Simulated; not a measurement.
**MgO (Periclase): a sound gap and some common mistakes**

A sound PBE run on MgO (Periclase) is set beside faulty ones.

Calculated with an electronic-structure code; DFT, PBE, plane waves, PAW.

The database entry behind the starting cell differs from later determinations by our own check (about 0.1 % long), so it need not match the best structure at ambient conditions.

## 1. The starting structure

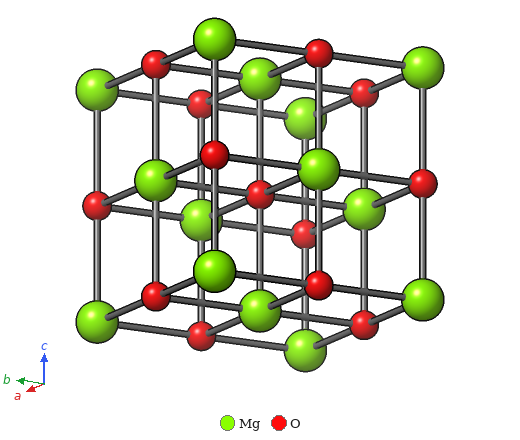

The cell as given, from a free direction (magnesium green, oxygen red). This picture shows the conventional cell, with its axes. Some periodic images of atoms are drawn too.

The cell and positions come from the Crystallography Open Database and are kept as given unless a step says otherwise. The default PAW set here is soft_2. Its files were made with PBE.

## 2. The sound run: PBE bands

The cheap functional maps the bands first; the places of the edges decide which points the dearer methods must see.

input.yaml reads:

```yaml
crystal:
  lattice:
    - [0.0, 2.1085, 2.1085]
    - [2.1085, 0.0, 2.1085]
    - [2.1085, 2.1085, 0.0]
  atoms:
    - { symbol: Mg, position: [0.0, 0.0, 0.0] }
    - { symbol: O, position: [0.5, 0.5, 0.5] }
kpoints:
  mp_grid: { grid: [10, 10, 10] }
  band_path:
    path:
      - [[0.0, 0.0, 0.0], [0.5, 0.0, 0.5], [0.625, 0.25, 0.625]]
      - [[0.375, 0.375, 0.75], [0.0, 0.0, 0.0], [0.5, 0.5, 0.5], [0.5, 0.25, 0.75], [0.5, 0.0, 0.5]]
    npoints: 10
hamiltonian:
  xc: pbe
scf:
  occupations: { method: fermi_dirac, width: 0.02 }
  n_extra_bands: 4
output:
  eigenvalues: true
  write_density: true
  write_potential: true
  elf: true
  volumetric_format: npy
```

The run is started by

```
dft run input.yaml --threads 3 --pin off --max-ram 92160MiB --backend cuda --events-out ev --progress --plain --runs-dir out --devices 1 --max-vram 13GiB  # rebuilt from the run's record
```

Numbers of over 12 decimals in the logs are rounded to 6 here.

What it wrote:

```text
scf.n_extra_bands = 4 over 8 filled bands (N_el = 16.0): the run solves 12 bands
GPUs: using 1 of 1 available (devices: 1).
Engine: dft, x86_64-unknown-linux-gnu
Pseudopotentials: kind: paw
Pseudopotential: Mg, paw, valence charge 10, recommended cutoff 420 eV (normal), Mg.paw
Pseudopotential: O, paw, valence charge 6, recommended cutoff 420 eV (normal), O.paw
Functional definition: PBE
  parameter kappa = 0.804
  parameter beta = 0.066725
  exchange = pbe_x(kappa = kappa, mu = beta*pi^2/3)
  correlation = pbe_c(beta = beta)
device memory: the entry about to start is reckoned to put 1.0 GiB on a device that reports 40.7 GiB free (of which the cap on the GPU budget leaves the run 13.0 GiB)
GPU FFT provider: cuFFT
GPU libraries: cuBLAS 13.8.2, cuFFT 12.4.0, cuSOLVER 12.3.4
Crystal: 2 atoms, lattice volume = 18.748 Å³
Basis set: ecut = 420 eV, 339 PW (Γ)
Bands: 12, of which v1, the nominal top of the filled ones, is band 8 counted from 1 (7 counted from 0)
Symmetry: 48 space group operations
Space group: Fm-3m (ITA 225), of the structure as read, at distance tolerance 2.7e-5 Å
k-points: 47 of 1000
Non-local potential: Mg, projectors of the file, l = 0: 3, l = 1: 2, l = 2: 1
Non-local potential: O, projectors of the file, l = 0: 2, l = 1: 2, l = 2: 1
PAW form: soft (Blöchl's): semilocal exchange-correlation on the pseudo side does not see the compensation charge
PAW one-centre angular grid: Mg, 110 points (default); XC on 64 Gauss nodes
PAW one-centre angular grid: O, 110 points (default); XC on 64 Gauss nodes
Initial density: superposition of atomic densities (neutral atoms: chi_scale 0, normalization atom), corrected by the library's trained network
Initial wavefunctions: pseudopotential atomic-orbital guess
GPU buffer pool allocated for 8000 grid points (all kernels)
GPU transforms: local potential and band sums: pruned to the plane-wave sphere, on 20×20×20
Functional: x = pbe(κ = 0.804, μ = 0.219515), c = pbe(β = 0.066725)
SCF iter   1: F=—  HF=-2494.131886 eV  |F-HF|=—  |Δ(HF+E_count)|=         —  Δρ=5.65e-4  dr2=7.69e-6  ethr=1.77e-3  ⟨swp⟩=5.9  Hψ=3320  notcnv=0
preconditioner: auto → none  [insulator: Δε(μ)=4.708 eV  Ē_g=18.500 eV  σ=0.020 eV  W_gap=1.00  n_scr=8 (ndim 8)  ℏωp=24.3 eV  f_vac=0.000  D(μ)=0.00/eV (n_scr^D=0)  ε∞_Penn≈2.7]
SCF iter   2: F=—  HF=-2494.132766 eV  |F-HF|=—  |Δ(HF+E_count)|=   8.80e-4  Δρ=3.67e-4  dr2=8.95e-6  ethr=4.80e-8  ⟨swp⟩=3.5  Hψ=1704  notcnv=0
SCF iter   3: F=—  HF=-2494.132787 eV  |F-HF|=—  |Δ(HF+E_count)|=   2.04e-5  Δρ=2.11e-4  dr2=2.42e-6  ethr=4.80e-8  ⟨swp⟩=2.0  Hψ=898  notcnv=0
iter 4 did not close the SCF: its close was put off for the readings that it lacked (scf_convergence_deferred on its scf_iter line)
SCF iter   4: F=-2494.132804 eV  HF=-2494.132804 eV  |F-HF|=3.60e-8  |Δ(HF+E_count)|=   1.71e-5  Δρ=2.90e-5  dr2=6.06e-8  ethr=1.51e-8  ⟨swp⟩=2.0  Hψ=893  notcnv=0
iter 5 did not close the SCF: its close was put off for the readings that it lacked (scf_convergence_deferred on its scf_iter line)
SCF iter   5: F=-2494.132804 eV  HF=-2494.132804 eV  |F-HF|=8.17e-9  |Δ(HF+E_count)|=  1.60e-10  Δρ=8.17e-6  dr2=5.55e-9  ethr=3.79e-10  ⟨swp⟩=2.0  Hψ=929  notcnv=0
SCF iter   6: F=-2494.132804 eV  HF=-2494.132804 eV  |F-HF|=1.25e-9  |Δ(HF+E_count)|=   3.52e-9  Δρ=3.12e-6  dr2=9.10e-10  ethr=3.47e-11  ⟨swp⟩=1.0  Hψ=1683  notcnv=0
SCF 1 converged in 6 iterations: F = -2494.132804 eV  dr2 = 9.10e-10
[...]
device memory: the entry about to start is reckoned to put 0.6 GiB on a device that reports 40.6 GiB free (of which the cap on the GPU budget leaves the run 13.0 GiB)
NSCF: frozen V_eff on 62 k-points, pencils in batches of 32, up to order 56
SCF converged after 6 iterations
Free energy (F): -2494.132804 eV
Harris-Foulkes:  -2494.132804 eV  (|F-HF|=1.25e-9)
Internal energy: -2494.132804 eV  (E = F + TS)
E sigma→0 (E₀):  -2494.132804 eV
Fermi energy:    10.458741 eV
--- Per-component energies (eV) ---
  E_band       = -293.270630
  E_kinetic    = 255.748200
  E_local      = -1604.634216  (includes V_loc(G=0)·N_el)
  E_nonlocal   = 142.807615
  E_hartree    = 555.153721
  E_xc         = -105.259818
  E_vxc        = -134.890109  (∫ρ·V_xc dr)
  E_paw        = -450.093950  (= ΣΔE_a)
  E_vpaw       = -62.611192  (= ΣTr[D̂ρ^β])
  E_aug_tail   = 0.002520  (compensation charges beyond the density's cutoff)
  E_ewald      = -1287.856876
  E_smearing   = -0.000000  (= −TS)
  E_closure    = 0.000000  (closes the sum)
  Σ components = -2494.132804   (vs F -2494.132804, Δ=0.00e0)
--- Band table (eV; the first three rows and the last of 47) ---
  k-point 0: bands = [... 4 lower, -9.1430, 8.0913, 8.0913, 8.0913, 12.8005, 23.8928, 23.8928, 23.8928]
  k-point 1: bands = [... 4 lower, -9.0346, 7.4422, 8.0243, 8.0243, 13.4282, 22.6385, 24.1302, 24.1302]
  k-point 2: bands = [... 4 lower, -8.7371, 6.1283, 7.8551, 7.8551, 14.6247, 21.1233, 24.6096, 24.6096]
  k-point 46: bands = [... 4 lower, -7.5584, 4.7914, 5.5906, 6.3718, 19.0942, 19.9089, 20.2628, 23.9923]
```

Elapsed: 5 s, on 1 × NVIDIA H100 80GB HBM3 (shared by 6 runs) with 3 threads of AMD EPYC 7R13 (Zen 3), shared host; peak memory 0.87 GiB; 4.1 s of CPU time.

Numbers from this step:

* filled bands: 8
* gap: 4.709 eV
* valence top at: Γ
* conduction bottom at: Γ
* least direct gap: 4.709 eV

The gap is direct, at Γ.

## 3. Faulty input 1

input.yaml, the sections that differ from step 2:

```yaml
kpoints:
  mp_grid: { grid: [10, 10, 10] }
  band_path:
    path:
      - [0.0, 0.0, 0.0]
      - [0.5, 0.0, 0.5]
      - [0.625, 0.25, 0.625]
      - [0.375, 0.375, 0.75]
      - [0.5, 0.5, 0.5]
      - [0.5, 0.25, 0.75]
    npoints: 1
scf:
  occupations: { method: fermi_dirac, width: 2.5 }
  n_extra_bands: 12
output:
  eigenvalues: true
# crystal, hamiltonian: as in step 2
```

What it wrote:

```text
[...]
GPUs: using 1 of 1 available (devices: 1).
[...]
GPU FFT provider: cuFFT
GPU libraries: cuBLAS 13.8.2, cuFFT 12.4.0, cuSOLVER 12.3.4
Crystal: 2 atoms, lattice volume = 18.748 Å³
Basis set: ecut = 420 eV, 339 PW (Γ)
Bands: 20, of which v1, the nominal top of the filled ones, is band 8 counted from 1 (7 counted from 0)
Symmetry: 48 space group operations
[...]
k-points: 47 of 1000
[...]
GPU buffer pool allocated for 8000 grid points (all kernels)
[...]
SCF iter   1: F=—  HF=-2496.604157 eV  |F-HF|=—  |Δ(HF+E_count)|=         —  Δρ=3.55e-2  dr2=2.77e-1  ethr=1.77e-3  ⟨swp⟩=4.1  Hψ=4412  notcnv=0
[...]
SCF iter   6: F=-2496.551690 eV  HF=-2496.551690 eV  |F-HF|=4.86e-8  |Δ(HF+E_count)|=   5.62e-7  Δρ=2.78e-5  dr2=9.30e-8  ethr=6.25e-10  ⟨swp⟩=3.0  Hψ=3593  notcnv=0
SCF 1 converged in 6 iterations: F = -2496.551690 eV  dr2 = 9.30e-8
[...]
NSCF: frozen V_eff on 6 k-points
SCF converged after 6 iterations
Free energy (F): -2496.551690 eV
[...]
Internal energy: -2488.900406 eV  (E = F + TS)
E sigma→0 (E₀):  -2492.726048 eV
Entropy (-TS):   -7.651284 eV (-3825.642 meV/atom)
Fermi energy:    12.121099 eV
[...]
--- Band table (eV; the first three rows and the last of 47) ---
  k-point 0: bands = [... 4 lower, -9.7364, 7.4331, 7.4331, 7.4331, 12.4535, 23.7566, 23.7566, 23.7566, ... 8 higher]
  k-point 1: bands = [... 4 lower, -9.6323, 6.8325, 7.3700, 7.3700, 13.0478, 22.4522, 23.9897, 23.9897, ... 8 higher]
  k-point 2: bands = [... 4 lower, -9.3474, 5.5899, 7.2104, 7.2104, 14.2254, 20.8687, 24.4675, 24.4675, ... 8 higher]
  k-point 46: bands = [... 4 lower, -8.2366, 4.3195, 5.0832, 5.8230, 18.7413, 19.7231, 19.8107, 23.8034, ... 8 higher]
```

Elapsed: 3.4 s, on 1 × NVIDIA H100 80GB HBM3 (shared by 6 runs) with 3 threads; peak memory 0.87 GiB.

It printed:

```
Fermi energy     : 12.12 eV
gap              : 5.020 eV
least direct gap : 5.020 eV
```

Q: What is wrong here?

The run ended normally, though the input holds a fault or crude settings.

The fault: smearing of electronvolts. Such a width moves electrons across the gap and changes the density. The gap by band count reads 5.02 eV against 4.71 eV.

## 4. Faulty input 2

Edit input.yaml of step 3 so:

```diff
@@ -22,5 +22,7 @@
 scf:
-  occupations: { method: fermi_dirac, width: 2.5 }
-  n_extra_bands: 12
+  occupations: { method: fermi_dirac, width: 0.05 }
+  n_extra_bands: 4
+  max_iter: 60
 output:
   eigenvalues: true
+total_charge: -1
```

What it wrote:

```text
[...]
GPUs: using 1 of 1 available (devices: 1).
[...]
GPU FFT provider: cuFFT
GPU libraries: cuBLAS 13.8.2, cuFFT 12.4.0, cuSOLVER 12.3.4
Crystal: 2 atoms, lattice volume = 18.748 Å³
Basis set: ecut = 420 eV, 339 PW (Γ)
Bands: 13, of which v1, the nominal top of the filled ones, is band 9 counted from 1 (8 counted from 0)
Symmetry: 48 space group operations
[...]
k-points: 47 of 1000
[...]
GPU buffer pool allocated for 8000 grid points (all kernels)
[...]
SCF iter   1: F=—  HF=-2480.408329 eV  |F-HF|=—  |Δ(HF+E_count)|=         —  Δρ=2.04e-1  dr2=4.70e0  ethr=1.77e-3  ⟨swp⟩=5.0  Hψ=3386  notcnv=0
[...]
SCF iter   7: F=-2478.341878 eV  HF=-2478.341878 eV  |F-HF|=3.45e-10  |Δ(HF+E_count)|=   4.49e-8  Δρ=2.56e-6  dr2=4.69e-10  ethr=5.88e-10  ⟨swp⟩=2.9  Hψ=2167  notcnv=0
SCF 1 converged in 7 iterations: F = -2478.341878 eV  dr2 = 4.69e-10
[...]
SCF converged after 7 iterations
Free energy (F): -2478.341878 eV
[...]
Internal energy: -2478.334083 eV  (E = F + TS)
E sigma→0 (E₀):  -2478.337981 eV
Entropy (-TS):   -0.007794 eV (-3.897 meV/atom)
Fermi energy:    16.498305 eV
[...]
--- Band table (eV; the first three rows and the last of 47) ---
  k-point 0: bands = [... 5 lower, 8.0367, 8.0367, 8.0367, 11.9141, 22.8652, 22.8652, 22.8652, 26.3565]
  k-point 1: bands = [... 5 lower, 7.2719, 7.9629, 7.9629, 12.6305, 21.5575, 23.1108, 23.1108, 27.9733]
  k-point 2: bands = [... 5 lower, 5.8212, 7.7772, 7.7772, 13.8650, 20.0976, 23.6145, 23.6145, 27.2462]
  k-point 46: bands = [... 5 lower, 4.3750, 5.2463, 6.1311, 18.1874, 19.0854, 19.5176, 23.1049, 27.9478]
```

Elapsed: 2.4 s, on 1 × NVIDIA H100 80GB HBM3 (shared by 6 runs) with 3 threads; peak memory 0.87 GiB.

It printed:

| Property | Result |
| --- | --- |
| Fermi energy | 16.50 eV |

Q: What is the fault?

The run ended normally, though the input holds a fault or crude settings.

The fault: a charged cell. The added or removed charge fills or empties states, and the cell is no longer the neutral crystal; it is another system.

## 5. Faulty input 3

Edit input.yaml of step 4 so:

```diff
@@ -22,7 +22,6 @@
 scf:
-  occupations: { method: fermi_dirac, width: 0.05 }
+  occupations: { method: fixed }
   n_extra_bands: 4
-  max_iter: 60
+  max_iter: 2
 output:
   eigenvalues: true
-total_charge: -1
```

What it wrote:

```text
scf.n_extra_bands = 4 over 8 filled bands (N_el = 16.0): the run solves 12 bands
GPUs: using 1 of 1 available (devices: 1).
Engine: dft, x86_64-unknown-linux-gnu
Pseudopotentials: kind: paw
Pseudopotential: Mg, paw, valence charge 10, recommended cutoff 420 eV (normal), Mg.paw
Pseudopotential: O, paw, valence charge 6, recommended cutoff 420 eV (normal), O.paw
Functional definition: PBE
  parameter kappa = 0.804
  parameter beta = 0.066725
  exchange = pbe_x(kappa = kappa, mu = beta*pi^2/3)
  correlation = pbe_c(beta = beta)
device memory: the entry about to start is reckoned to put 1.0 GiB on a device that reports 40.5 GiB free (of which the cap on the GPU budget leaves the run 13.0 GiB)
GPU FFT provider: cuFFT
GPU libraries: cuBLAS 13.8.2, cuFFT 12.4.0, cuSOLVER 12.3.4
Crystal: 2 atoms, lattice volume = 18.748 Å³
Basis set: ecut = 420 eV, 339 PW (Γ)
Bands: 12, of which v1, the nominal top of the filled ones, is band 8 counted from 1 (7 counted from 0)
Symmetry: 48 space group operations
Space group: Fm-3m (ITA 225), of the structure as read, at distance tolerance 2.7e-5 Å
k-points: 47 of 1000
Non-local potential: Mg, projectors of the file, l = 0: 3, l = 1: 2, l = 2: 1
Non-local potential: O, projectors of the file, l = 0: 2, l = 1: 2, l = 2: 1
PAW form: soft (Blöchl's): semilocal exchange-correlation on the pseudo side does not see the compensation charge
PAW one-centre angular grid: Mg, 110 points (default); XC on 64 Gauss nodes
PAW one-centre angular grid: O, 110 points (default); XC on 64 Gauss nodes
Initial density: superposition of atomic densities (neutral atoms: chi_scale 0, normalization atom), corrected by the library's trained network
Initial wavefunctions: pseudopotential atomic-orbital guess
GPU buffer pool allocated for 8000 grid points (all kernels)
GPU transforms: local potential and band sums: pruned to the plane-wave sphere, on 20×20×20
Functional: x = pbe(κ = 0.804, μ = 0.219515), c = pbe(β = 0.066725)
SCF iter   1: F=—  HF=-2494.132645 eV  |F-HF|=—  |Δ(HF+E_count)|=         —  Δρ=5.32e-4  dr2=8.35e-6  ethr=1.77e-3  ⟨swp⟩=4.6  Hψ=6243  notcnv=0
preconditioner: auto → none  [insulator: Δε(μ)=4.708 eV  Ē_g=18.500 eV  n_scr=8 (ndim 8)  ℏωp=24.3 eV  f_vac=0.000  ε∞_Penn≈2.7]
SCF iter   2: F=—  HF=-2494.132763 eV  |F-HF|=—  |Δ(HF+E_count)|=   1.18e-4  Δρ=2.76e-4  dr2=2.13e-6  ethr=5.22e-8  ⟨swp⟩=2.2  Hψ=2908  notcnv=0
Error: did not converge after 2 iterations: dr2 = 2.13e-6 (threshold 1.00e-7), under the density mixer `msr1`, which `scf.mixing.algorithm: auto` chose by the deck's other keys (type `scf.mixing.algorithm: msr1` to keep it); at k-index 0, counted from 0 in this SCF's own list of k-points, the highest band that the last eigensolve's fill by count filled, 8.090716 eV, and the lowest that it left empty, 12.800518 eV, la [...]
```

It took 1.9 s on 1 × NVIDIA H100 80GB HBM3 (shared by 6 runs) with 3 threads; peak memory 0.82 GiB.

**Question.** What is wrong here?

The run stopped without converging, so none of its numbers is a property of the system.

The program's message: “Error: did not converge after 2 iterations: dr2 = 2.13e-6 (threshold 1.00e-7), under the density mixer `msr1`, which `scf.mixing.algorithm: auto` chose by the deck's other keys (type `scf.mixing.algor …”

The fault: too few SCF iterations. The loop ends before the density is self-consistent.

## 6. Faulty input 4

input.yaml, the sections that differ from step 5:

```yaml
kpoints:
  mp_grid: { grid: [3, 3, 3] }
scf:
  occupations: { method: fermi_dirac, width: 0.02 }
  n_extra_bands: 4
# crystal, hamiltonian, output: as in step 5
```

What it wrote:

```text
[...]
GPUs: using 1 of 1 available (devices: 1).
[...]
concurrent solve slots: 2 of 3 are kept, ahead of what memory takes: no pass of the eigensolver takes more rounds on 2
[...]
GPU FFT provider: cuFFT
GPU libraries: cuBLAS 13.8.2, cuFFT 12.4.0, cuSOLVER 12.3.4
Crystal: 2 atoms, lattice volume = 18.748 Å³
Basis set: ecut = 420 eV, 339 PW (Γ)
Bands: 12, of which v1, the nominal top of the filled ones, is band 8 counted from 1 (7 counted from 0)
Symmetry: 48 space group operations
[...]
k-points: 4 of 27
[...]
GPU buffer pool allocated for 8000 grid points (all kernels)
[...]
SCF iter   1: F=—  HF=-2494.042103 eV  |F-HF|=—  |Δ(HF+E_count)|=         —  Δρ=4.72e-3  dr2=4.04e-3  ethr=1.77e-3  ⟨swp⟩=5.8  Hψ=283  notcnv=0
[...]
SCF iter   6: F=-2494.041692 eV  HF=-2494.041692 eV  |F-HF|=2.18e-10  |Δ(HF+E_count)|=   4.00e-9  Δρ=2.46e-6  dr2=6.14e-10  ethr=3.65e-10  ⟨swp⟩=1.0  Hψ=143  notcnv=0
SCF 1 converged in 6 iterations: F = -2494.041692 eV  dr2 = 6.14e-10
[...]
SCF converged after 6 iterations
Free energy (F): -2494.041692 eV
[...]
Internal energy: -2494.041692 eV  (E = F + TS)
E sigma→0 (E₀):  -2494.041692 eV
Fermi energy:    10.517482 eV
[...]
--- Band table (eV) ---
  k-point 0: bands = [... 4 lower, -9.0721, 8.1729, 8.1729, 8.1729, 12.8401, 23.9061, 23.9061, 23.9061]
  k-point 1: bands = [... 4 lower, -8.1279, 4.4973, 7.6745, 7.6745, 15.7858, 20.4405, 24.6763, 24.6763]
  k-point 2: bands = [... 4 lower, -7.9227, 4.7402, 7.1205, 7.1205, 17.3985, 18.1608, 21.9782, 26.3200]
  k-point 3: bands = [... 4 lower, -7.5446, 4.9493, 5.1198, 7.1764, 18.4255, 20.3355, 20.5981, 25.8706]
```

Wall time 2 s (1 × NVIDIA H100 80GB HBM3 (shared by 6 runs) with 3 threads); peak memory 0.86 GiB; 2 s of CPU time.

It printed:

```
Fermi energy     : 10.52 eV
gap              : 4.667 eV
least direct gap : 4.667 eV
```

What is the fault?

The run ended normally, though the input holds a fault or crude settings.

The fault: gap read off a coarse mesh, no band path. The gap is then the least over a few points, which may miss the edges; the density is rough too. The gap by band count reads 4.67 eV against 4.71 eV.

## 7. What came out

| Item | Value |
| --- | --- |
| sound run | gap 4.71 eV |
| smearing of electronvolts | converged, gap 5.02 eV |
| a charged cell | converged |
| too few SCF iterations | not converged |
| gap read off a coarse mesh, no band path | converged, gap 4.67 eV |

**Reading.** 2 of the 4 faulty inputs ran to the end and printed a gap: a normal exit is no proof of a sound input, and warnings, forces and pressure in the log are worth a look.

[Paths, hosts, dates, memory and timing lines, banners, echoed tables and standing remarks are left out of the program output.]

[Logs are printed without paths, hosts, clocks, repeated set-up lines and the standing remarks that a program may print on its own settings, such as how far it seeks lower states.]

[Runs of the session that timed out or met a known fault of the program may be left out.]

[Cells called generated may have been cut or substituted from an entry of the Crystallography Open Database or the Materials Project.]

[Hosts, paths, dates, database ids (printed as entryN), source tags and the programs' standing remarks are cut or masked in the printed files.]
